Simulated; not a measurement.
**Run report: LaCr$_{2}$Si$_{2}$C, single-point calculation**

LaCr$_{2}$Si$_{2}$C (P4/mmm, 6 atoms in the cell), computed with DFT, PBEsol, plane waves, PAW, no spin polarisation.

The structure derives from a Materials Project entry. Figures and captions count atoms from 1; the log counts them from 0 in places.

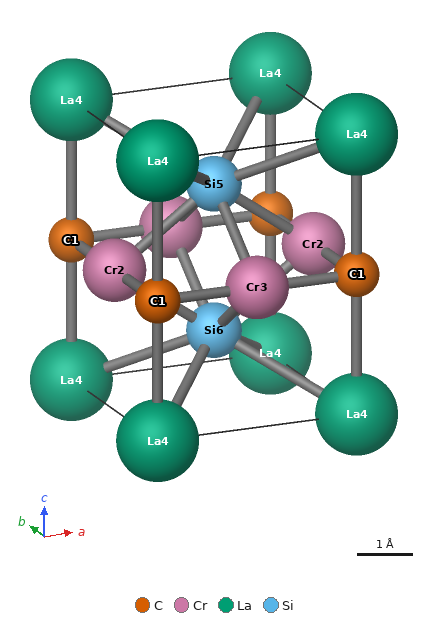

**Figure 1.** The structure (ball-and-stick view of the cell of the calculation, seen slightly off an axis; atoms are numbered from 1 in the order of the input). An atom can appear more than once, as a periodic image.

### Results in brief

```csv
quantity,value
outcome,converged
space group (tolerance 0.01 Å),P4/mmm (123)
electrons treated,51
free energy,−14352.3046 eV
Fermi energy,14.370 eV
gap on the k-point mesh,none (metallic)
pressure,−0.01 GPa
largest force (length of the vector),0.005 eV/Å
hardware,"8 threads of Arm Neoverse V2, 24 GiB of memory available, shared host"
wall time,1.8 s (CPU time 12 s)
peak memory,0.6 GiB
```

Settings chosen away from the usual ones: scf.algorithm set to density_mixing; scf.n_extra_bands set to 8; basis.xc_grid set to 3. The run has no spin polarisation, so a magnetic state may lie lower.

### Input file
```yaml
crystal:
  lattice:
    - [3.9682462579, 0.0, 0.0]
    - [0.0, 3.9682462579, 0.0]
    - [0.0, 0.0, 5.3802072356]
  atoms:
    - { symbol: C, position: [0.0, 0.0, 0.5] }
    - { symbol: Cr, position: [0.0, 0.5, 0.5] }
    - { symbol: Cr, position: [0.5, 0.0, 0.5] }
    - { symbol: La, position: [0.0, 0.0, 0.0] }
    - { symbol: Si, position: [0.5, 0.5, 0.7616677621] }
    - { symbol: Si, position: [0.5, 0.5, 0.2383322379] }
basis:
  ecutwfc: 420
  xc_grid: 3
kpoints:
  mp_grid: { grid: [8, 8, 6] }
hamiltonian:
  xc: pbesol
scf:
  occupations: { method: gaussian, width: 0.05 }
  algorithm: density_mixing
  n_extra_bands: 8
output:
  forces: true
  eigenvalues: true
  stress: true
```

Launch command:
```bash
dft run input.yaml --threads 8 --pin off --max-ram 14336MiB --backend cpu --events-out ev --progress --plain --runs-dir out
```

### Output
```
scf.n_extra_bands = 8 over 26 filled bands (N_el = 51.0): the run solves 34 bands
Engine: dft, aarch64-unknown-linux-gnu
Pseudopotentials: kind: paw
Pseudopotential: C, paw, valence charge 4, recommended cutoff 420 eV (normal), C.paw
Pseudopotential: Cr, paw, valence charge 14, recommended cutoff 420 eV (normal), Cr.paw
Pseudopotential: La, paw, valence charge 11, recommended cutoff 420 eV (normal), La.paw
Pseudopotential: Si, paw, valence charge 4, recommended cutoff 420 eV (normal), Si.paw
Functional definition: PBEsol
  exchange = pbesol_x
  correlation = pbesol_c
Crystal: 6 atoms, lattice volume = 84.722 Å³
Basis set: ecut = 420 eV, 1649 PW (Γ), exchange–correlation on 81×81×108 points (27 copies of the dense FFT grid, shifted against one another)
Bands: 34, of which v1, the nominal top of the filled ones, is band 26 counted from 1 (25 counted from 0)
Symmetry: 16 space group operations
Space group: P4/mmm (ITA 123), of the structure as read, at distance tolerance 4.4e-5 Å
k-points: 60 of 384
Non-local potential: C, projectors of the file, l = 0: 2, l = 1: 2, l = 2: 1
Non-local potential: Cr, projectors of the file, l = 0: 3, l = 1: 2, l = 2: 3, l = 3: 1
Non-local potential: La, projectors of the file, l = 0: 3, l = 1: 2, l = 2: 2, l = 3: 3
Non-local potential: Si, projectors of the file, l = 0: 2, l = 1: 2, l = 2: 2
PAW form: soft (Blöchl's): semilocal exchange-correlation on the pseudo side does not see the compensation charge
PAW frozen core: C, regenerated for the run's functional, and the local potential with it (the file was generated under x = pbe(κ = 0.804, μ = 0.2195149727645171), c = pbe(β = 0.06672455060314922))
PAW frozen core: Cr, regenerated for the run's functional, and the local potential with it (the file was generated under x = pbe(κ = 0.804, μ = 0.2195149727645171), c = pbe(β = 0.06672455060314922))
PAW frozen core: La, regenerated for the run's functional, and the local potential with it (the file was generated under x = pbe(κ = 0.804, μ = 0.2195149727645171), c = pbe(β = 0.06672455060314922))
PAW frozen core: Si, regenerated for the run's functional, and the local potential with it (the file was generated under x = pbe(κ = 0.804, μ = 0.2195149727645171), c = pbe(β = 0.06672455060314922))
PAW one-centre angular grid: C, 110 points (default); XC on 64 Gauss nodes
PAW one-centre angular grid: Cr, 590 points (default); XC on 64 Gauss nodes
PAW one-centre angular grid: La, 590 points (default); XC on 64 Gauss nodes
PAW one-centre angular grid: Si, 110 points (default); XC on 64 Gauss nodes
Initial density: superposition of atomic densities (neutral atoms: chi_scale 0, normalization atom), corrected by the library's trained network
Initial wavefunctions: pseudopotential atomic-orbital guess
Functional: x = pbesol(κ = 0.804, μ = 0.12345679012345678), c = pbesol(β = 0.046)
SCF iter   1: F=—  HF=-14352.319916 eV  |F-HF|=—  |Δ(HF+E_count)|=         —  Δρ=1.02e-2  dr2=1.07e-1  ethr=1.77e-3  ⟨swp⟩=5.9  Hψ=8155  notcnv=0
preconditioner: auto → Kerker (q_TF=auto, 2.507 Å⁻¹)  [metal: Δε(μ)=0.013 eV  Ē_g=7.946 eV  σ=0.050 eV  W_gap=0.15  n_scr=20 (ndim 8)  ℏωp=23.2 eV  f_vac=0.000  D(μ)=4.22/eV (n_scr^D=36)]
SCF iter   2: F=—  HF=-14352.306587 eV  |F-HF|=—  |Δ(HF+E_count)|=   1.33e-2  Δρ=3.39e-3  dr2=1.32e-2  ethr=2.09e-4  ⟨swp⟩=2.1  Hψ=3384  notcnv=0  defer=180
SCF iter   3: F=—  HF=-14352.304727 eV  |F-HF|=—  |Δ(HF+E_count)|=   1.86e-3  Δρ=8.24e-4  dr2=6.84e-4  ethr=2.58e-5  ⟨swp⟩=2.0  Hψ=3501  notcnv=0  defer=180
SCF iter   4: F=—  HF=-14352.304598 eV  |F-HF|=—  |Δ(HF+E_count)|=   1.29e-4  Δρ=1.55e-4  dr2=3.63e-5  ethr=1.34e-6  ⟨swp⟩=2.0  Hψ=2672  notcnv=0  defer=180
SCF iter   5: F=—  HF=-14352.304590 eV  |F-HF|=—  |Δ(HF+E_count)|=   7.84e-6  Δρ=3.01e-5  dr2=7.36e-7  ethr=7.11e-8  ⟨swp⟩=2.0  Hψ=2832  notcnv=0  defer=180
SCF iter   6: F=—  HF=-14352.304590 eV  |F-HF|=—  |Δ(HF+E_count)|=   1.52e-7  Δρ=1.67e-5  dr2=2.76e-7  ethr=1.96e-10  ⟨swp⟩=11.1  Hψ=10775  notcnv=0
SCF iter   7: F=-14352.304590 eV  HF=-14352.304590 eV  |F-HF|=1.54e-8  |Δ(HF+E_count)|=   4.17e-8  Δρ=3.72e-6  dr2=1.50e-8  ethr=1.96e-10  ⟨swp⟩=3.1  Hψ=7227  notcnv=0
SCF 1 converged in 7 iterations: F = -14352.304590 eV  dr2 = 1.50e-8
  greatest PAW one-centre occupation: 1.000 electrons in one spin orbital (limit 2), on the Cr atom at site 1 (counted from 0), in its partial waves of l = 0
```

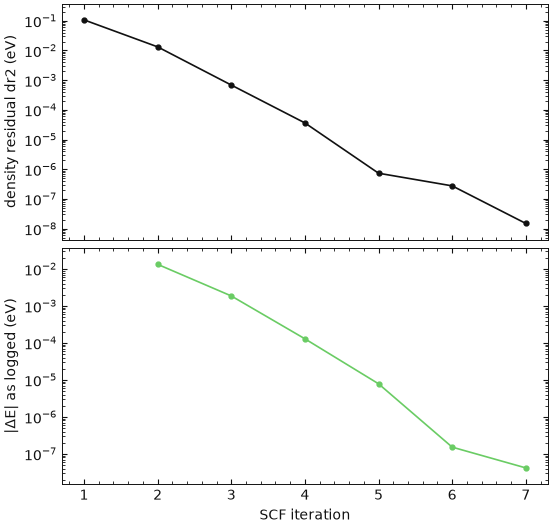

**Figure 2.** Convergence of the self-consistent field: density residual dr2 and size of the energy change against the SCF iteration. The residual falls at every step.

```
SCF converged after 7 iterations
Free energy (F): -14352.304590 eV
Harris-Foulkes:  -14352.304590 eV  (|F-HF|=1.54e-8)
Internal energy: -14352.299456 eV  (E = F + TS)
E sigma→0 (E₀):  -14352.302023 eV
Entropy (-TS):   -0.005134 eV (-0.856 meV/atom)
Fermi energy:    14.369668 eV
--- Per-component energies (eV) ---
  E_band       = -332.854092
  E_kinetic    = 1056.939435
  E_local      = -4375.319133  (includes V_loc(G=0)·N_el)
  E_nonlocal   = 336.546799
  E_hartree    = 1933.619089
  E_xc         = -579.053109
  E_vxc        = -663.838787  (∫ρ·V_xc dr)
  E_paw        = -8756.272549  (= ΣΔE_a)
  E_vpaw       = -554.430553  (= ΣTr[D̂ρ^β])
  E_aug_tail   = 0.000687  (compensation charges beyond the density's cutoff)
  E_ewald      = -3969.334406
  E_core_change = 0.573730  (= ΣΔE_core)
  E_smearing   = -0.005134  (= −TS)
  E_closure    = -0.000000  (closes the sum)
  Σ components = -14352.304590   (vs F -14352.304590, Δ=0.00e0)
--- Forces (eV/Å), atoms counted from 1 ---
  atom   1  C     -0.00000000     0.00000000     0.00000000
  atom   2  Cr     0.00000000     0.00000000     0.00000000
  atom   3  Cr     0.00000000     0.00000000     0.00000000
  atom   4  La     0.00000000     0.00000000     0.00000000
  atom   5  Si     0.00000000     0.00000000    -0.00467893
  atom   6  Si     0.00000000     0.00000000     0.00467893
  max |Σ_I F_I| component: 6.55e-29 eV/Å
--- Stress (GPa, compression-positive) ---
       -0.030806       0.000000       0.000000
        0.000000      -0.030806       0.000000
        0.000000       0.000000       0.022112
  P = ⅓ Tr σ = -0.0132 GPa (-0.132 kbar)
--- Band table (eV; the first three rows and the last of 60) ---
  k-point 0: bands = ["-56.9588", "-56.9156", "-28.6347", "-28.6347", "-28.4241", "-28.3779", "-28.3003", "-28.3003", "-17.2914", "-1.4505", "-1.0181", "-1.0181", "2.0533", "4.6910", "8.7146", "8.8553", "11.3000", "11.3000", "11.5639", "11.5639", "11.9333", "12.4189", "13.5543", "13.6826", "14.3431", "14.3431", "14.9094", "14.9995", "14.9995", "16.0666", "16.1222", "16.7581", "17.4111", "17.7708"]
  k-point 1: bands = ["-56.9588", "-56.9156", "-28.6347", "-28.6347", "-28.4242", "-28.3779", "-28.3003", "-28.3003", "-17.2904", "-1.5551", "-1.0187", "-1.0187", "2.3191", "4.7907", "7.4965", "10.0713", "11.2496", "11.2496", "11.5848", "11.5848", "11.9402", "12.5652", "12.6232", "14.3163", "14.3163", "14.4103", "14.8844", "15.2149", "15.2149", "15.5700", "16.0665", "17.0580", "17.4065", "17.4065"]
  k-point 2: bands = ["-56.9588", "-56.9156", "-28.6347", "-28.6347", "-28.4244", "-28.3779", "-28.3003", "-28.3003", "-17.2884", "-1.7381", "-1.0198", "-1.0198", "2.8922", "5.0578", "6.3833", "10.8270", "11.1734", "11.1734", "11.6001", "11.6001", "11.9540", "12.0061", "12.9919", "14.3231", "14.3231", "14.5064", "15.0371", "15.1123", "15.6891", "15.6891", "16.0666", "16.8943", "16.8943", "17.3004"]
  k-point 59: bands = ["-56.9371", "-56.9371", "-28.7366", "-28.4771", "-28.4526", "-28.3998", "-28.3998", "-28.2171", "-17.2038", "-1.5417", "-1.5417", "-1.4108", "5.1460", "5.5529", "6.7534", "7.9997", "7.9997", "9.4358", "11.2213", "11.2213", "11.7987", "13.0992", "13.0992", "13.2609", "13.2609", "14.5359", "14.8518", "15.6706", "16.1518", "16.1518", "16.7743", "17.1960", "17.1960", "17.4936"]
```

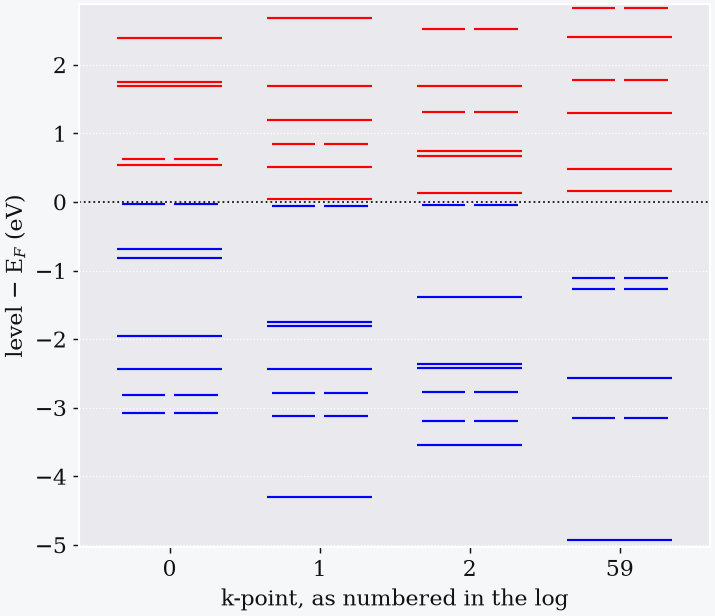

**Figure 3.** Kohn–Sham levels near the Fermi level (dotted) at the few k-points that the log prints; levels within 0.02 eV of each other stand side by side. The system is metallic on the full mesh.
